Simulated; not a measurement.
# What a change does: single-point calculation on NaGa3

System: NaGa3 (4 atoms in the cell).
Method of run 1: DFT LDA, scalar-relativistic, plane waves, PAW, no spin polarisation.

The structure derives from a Materials Project entry. Text and figures count atoms from 1; the logs count them from 0 in places.

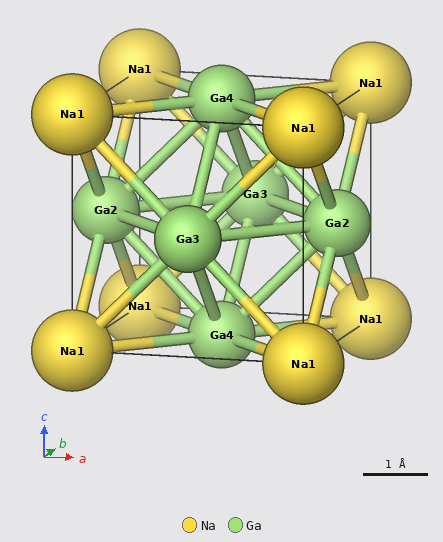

The input geometry (ball-and-stick view of the cell of the calculation, seen slightly off an axis; atoms are numbered from 1 in the order of the input). Near neighbours in the crystal (not all of them lie inside the picture): Na has 12 Ga at 2.69 Å; Ga has 8 Ga at 2.69 Å and 4 Na at 2.69 Å.

### The input, run 1
```yaml
crystal:
  lattice:
    - [3.8034977035, 0.0, 0.0]
    - [0.0, 3.8034977035, 0.0]
    - [0.0, 0.0, 3.8034977035]
  atoms:
    - { symbol: Na, position: [0.0, 0.0, 0.0] }
    - { symbol: Ga, position: [0.0, 0.5, 0.5] }
    - { symbol: Ga, position: [0.5, 0.0, 0.5] }
    - { symbol: Ga, position: [0.5, 0.5, 0.0] }
basis:
  ecutwfc: 420
kpoints:
  mp_grid: { grid: [12, 12, 12] }
hamiltonian:
  xc: lda
scf:
  occupations: { method: gaussian, width: 0.15 }
output:
  forces: true
  stress: true
  eigenvalues: true
```

Hardware: 1 thread of an Arm (aarch64) CPU, shared host.

### Output, shortened to warnings, some set-up lines, iterations and results (run 1)
```
Basis set: ecut = 420 eV, 1045 PW (Γ)
Symmetry: 48 space group operations
k-points: 84 of 1728
Initial density: superposition of atomic densities (neutral atoms: chi_scale 0, normalization atom), corrected by the library's trained network
[...]
SCF iter   1: F=—  HF=-12586.810944 eV  |F-HF|=—  |Δ(HF+E_count)|=         —  Δρ=1.03e-2  dr2=3.20e-2  ethr=1.77e-3  ⟨swp⟩=5.5  Hψ=10621  notcnv=0
SCF iter   2: F=—  HF=-12586.796201 eV  |F-HF|=—  |Δ(HF+E_count)|=   1.47e-2  Δρ=4.00e-3  dr2=8.53e-3  ethr=6.67e-5  ⟨swp⟩=2.7  Hψ=4993  notcnv=0
SCF iter   3: F=—  HF=-12586.793575 eV  |F-HF|=—  |Δ(HF+E_count)|=   2.63e-3  Δρ=2.02e-3  dr2=2.51e-3  ethr=1.78e-5  ⟨swp⟩=2.6  Hψ=4490  notcnv=0
SCF iter   4: F=—  HF=-12586.792774 eV  |F-HF|=—  |Δ(HF+E_count)|=   8.01e-4  Δρ=6.68e-4  dr2=4.35e-4  ethr=5.24e-6  ⟨swp⟩=2.0  Hψ=3932  notcnv=0
SCF iter   5: F=—  HF=-12586.792605 eV  |F-HF|=—  |Δ(HF+E_count)|=   1.69e-4  Δρ=2.46e-4  dr2=3.45e-5  ethr=9.07e-7  ⟨swp⟩=2.1  Hψ=3897  notcnv=0
SCF iter   6: F=—  HF=-12586.792594 eV  |F-HF|=—  |Δ(HF+E_count)|=   1.05e-5  Δρ=4.65e-5  dr2=1.61e-6  ethr=7.19e-8  ⟨swp⟩=2.0  Hψ=2807  notcnv=0
SCF iter   7: F=—  HF=-12586.792594 eV  |F-HF|=—  |Δ(HF+E_count)|=   4.71e-7  Δρ=1.12e-5  dr2=1.18e-7  ethr=3.35e-9  ⟨swp⟩=2.0  Hψ=2828  notcnv=0
SCF iter   8: F=-12586.792594 eV  HF=-12586.792594 eV  |F-HF|=4.40e-9  |Δ(HF+E_count)|=   4.02e-8  Δρ=3.93e-6  dr2=1.03e-8  ethr=2.08e-10  ⟨swp⟩=6.2  Hψ=9810  notcnv=0
SCF 1 converged in 8 iterations: F = -12586.792594 eV  dr2 = 1.03e-8
SCF converged after 8 iterations
Free energy (F): -12586.792594 eV
Harris-Foulkes:  -12586.792594 eV  (|F-HF|=4.40e-9)
Internal energy: -12586.779983 eV  (E = F + TS)
E sigma→0 (E₀):  -12586.786288 eV
Entropy (-TS):   -0.012611 eV (-3.153 meV/atom)
Fermi energy:    12.596881 eV
--- Per-component energies (eV) ---
  E_band       = -153.011185
  E_kinetic    = 480.882477
  E_local      = -5849.346663  (includes V_loc(G=0)·N_el)
  E_nonlocal   = 1389.884777
  E_hartree    = 2661.959198
  E_xc         = -253.519058
  E_vxc        = -236.545375  (∫ρ·V_xc dr)
  E_paw        = -5971.699455  (= ΣΔE_a)
  E_vpaw       = -1261.803270  (= ΣTr[D̂ρ^β])
  E_aug_tail   = -0.000383  (compensation charges beyond the density's cutoff)
  E_ewald      = -5050.267205
  E_core_change = 5.326330  (= ΣΔE_core)
  E_smearing   = -0.012611  (= −TS)
  E_closure    = -0.000000  (closes the sum)
  Σ components = -12586.792594   (vs F -12586.792594, Δ=0.00e0)
--- Forces (eV/Å), atoms counted from 1 ---
  atom   1  Na    -0.00000000     0.00000000     0.00000000
  atom   2  Ga     0.00000000     0.00000000     0.00000000
  atom   3  Ga    -0.00000000    -0.00000000     0.00000000
  atom   4  Ga     0.00000000    -0.00000000     0.00000000
  max |Σ_I F_I| component: 1.89e-29 eV/Å
--- Stress (GPa, compression-positive) ---
       21.768748       0.000000       0.000000
       -0.000000      21.768748       0.000000
        0.000000       0.000000      21.768748
  P = ⅓ Tr σ = 21.7687 GPa (217.687 kbar)
```

For run 2 the input was changed thus:
```diff
-    - [0.0, 0.0, 3.8034977035]
+    - [0.0, 0.0, 4.1342366342]
```

Predict how the results change.

With the same functional and potentials, run 2 lies 104.2 meV per atom lower. The pressure goes from 21.77 to 12.32 GPa. The volume per atom goes from 13.76 to 14.95 Å³. The number of SCF iterations is the same. The irreducible k-points go from 84 to 196. The plane waves at Γ go from 1045 to 1173.

### Output, shortened to warnings, some set-up lines, iterations and results (run 2)
```
Basis set: ecut = 420 eV, 1173 PW (Γ)
Symmetry: 16 space group operations
k-points: 196 of 1728
Initial density: superposition of atomic densities (neutral atoms: chi_scale 0, normalization atom), corrected by the library's trained network
[...]
SCF iter   1: F=—  HF=-12587.225063 eV  |F-HF|=—  |Δ(HF+E_count)|=         —  Δρ=8.99e-3  dr2=2.47e-2  ethr=1.77e-3  ⟨swp⟩=5.4  Hψ=22734  notcnv=0
SCF iter   2: F=—  HF=-12587.212057 eV  |F-HF|=—  |Δ(HF+E_count)|=   1.30e-2  Δρ=3.82e-3  dr2=6.72e-3  ethr=5.15e-5  ⟨swp⟩=2.8  Hψ=11533  notcnv=0
SCF iter   3: F=—  HF=-12587.210000 eV  |F-HF|=—  |Δ(HF+E_count)|=   2.06e-3  Δρ=1.56e-3  dr2=1.49e-3  ethr=1.40e-5  ⟨swp⟩=2.2  Hψ=7791  notcnv=0
SCF iter   4: F=—  HF=-12587.209565 eV  |F-HF|=—  |Δ(HF+E_count)|=   4.34e-4  Δρ=5.34e-4  dr2=2.23e-4  ethr=3.09e-6  ⟨swp⟩=2.0  Hψ=9232  notcnv=0
SCF iter   5: F=—  HF=-12587.209460 eV  |F-HF|=—  |Δ(HF+E_count)|=   1.05e-4  Δρ=1.81e-4  dr2=2.46e-5  ethr=4.64e-7  ⟨swp⟩=2.0  Hψ=9442  notcnv=0
SCF iter   6: F=—  HF=-12587.209451 eV  |F-HF|=—  |Δ(HF+E_count)|=   9.51e-6  Δρ=5.37e-5  dr2=1.86e-6  ethr=5.12e-8  ⟨swp⟩=2.0  Hψ=9199  notcnv=0
SCF iter   7: F=—  HF=-12587.209450 eV  |F-HF|=—  |Δ(HF+E_count)|=   8.07e-7  Δρ=2.48e-5  dr2=4.06e-7  ethr=3.88e-9  ⟨swp⟩=2.0  Hψ=9499  notcnv=0
SCF iter   8: F=-12587.209450 eV  HF=-12587.209450 eV  |F-HF|=7.07e-8  |Δ(HF+E_count)|=   2.20e-7  Δρ=9.52e-6  dr2=8.67e-8  ethr=2.08e-10  ⟨swp⟩=6.2  Hψ=22802  notcnv=0
SCF 1 converged in 8 iterations: F = -12587.209450 eV  dr2 = 8.67e-8
SCF converged after 8 iterations
Free energy (F): -12587.209450 eV
Harris-Foulkes:  -12587.209450 eV  (|F-HF|=7.07e-8)
Internal energy: -12587.193279 eV  (E = F + TS)
E sigma→0 (E₀):  -12587.201365 eV
Entropy (-TS):   -0.016170 eV (-4.043 meV/atom)
Fermi energy:    11.226564 eV
--- Per-component energies (eV) ---
  E_band       = -207.840784
  E_kinetic    = 476.620571
  E_local      = -6071.099529  (includes V_loc(G=0)·N_el)
  E_nonlocal   = 1389.267489
  E_hartree    = 2746.637397
  E_xc         = -251.273012
  E_vxc        = -233.607754  (∫ρ·V_xc dr)
  E_paw        = -5971.843276  (= ΣΔE_a)
  E_vpaw       = -1262.304445  (= ΣTr[D̂ρ^β])
  E_aug_tail   = -0.000401  (compensation charges beyond the density's cutoff)
  E_ewald      = -4910.828847
  E_core_change = 5.326330  (= ΣΔE_core)
  E_smearing   = -0.016170  (= −TS)
  E_closure    = -0.000000  (closes the sum)
  Σ components = -12587.209450   (vs F -12587.209450, Δ=0.00e0)
--- Forces (eV/Å), atoms counted from 1 ---
  atom   1  Na     0.00000000    -0.00000000     0.00000000
  atom   2  Ga     0.00000000     0.00000000     0.00000000
  atom   3  Ga    -0.00000000     0.00000000     0.00000000
  atom   4  Ga     0.00000000     0.00000000     0.00000000
  max |Σ_I F_I| component: 9.66e-30 eV/Å
--- Stress (GPa, compression-positive) ---
       14.583739       0.000000       0.000000
        0.000000      14.583739       0.000000
        0.000000       0.000000       7.791576
  P = ⅓ Tr σ = 12.3197 GPa (123.197 kbar)
```

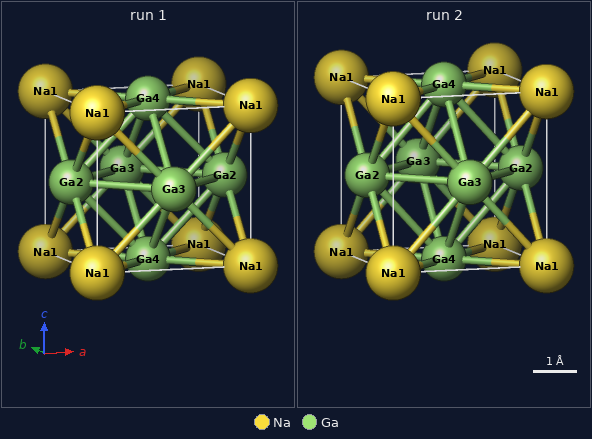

The two input geometries at one scale (ball-and-stick view of the cell of the calculation, seen slightly off an axis). The atoms keep their places relative to the cell (all moves are under 0.005 Å). Cell: a = b stay at 3.803 Å, c 3.803 → 4.134 Å (+8.7 %). Volume +8.7 %. Among the contacts that change: Ga2–Ga4 2.689 → 2.809 Å, Na1–Ga2 2.689 → 2.809 Å.

### The two runs side by side

```csv
quantity,run 1,run 2
outcome,converged,converged
free energy per atom (eV),−3146.6981,−3146.8024
"energy per atom, smearing taken to zero (eV)",−3146.6966,−3146.8003
gap on the mesh (eV),0.00,0.00
pressure (GPa),21.77,12.32
volume per atom (Å³),13.76,14.95
largest force (eV/Å),0.000,0.000
SCF iterations,8,8
irreducible k-points,84,196
plane waves at Γ,1045,1173
wall time (shared host),9.1 s,21 s
```

For run 1: The cell is under a pressure of 22 GPa at this level, so it is not at its equilibrium volume. For run 2: The cell is under a pressure of 12.3 GPa at this level, so it is not at its equilibrium volume.
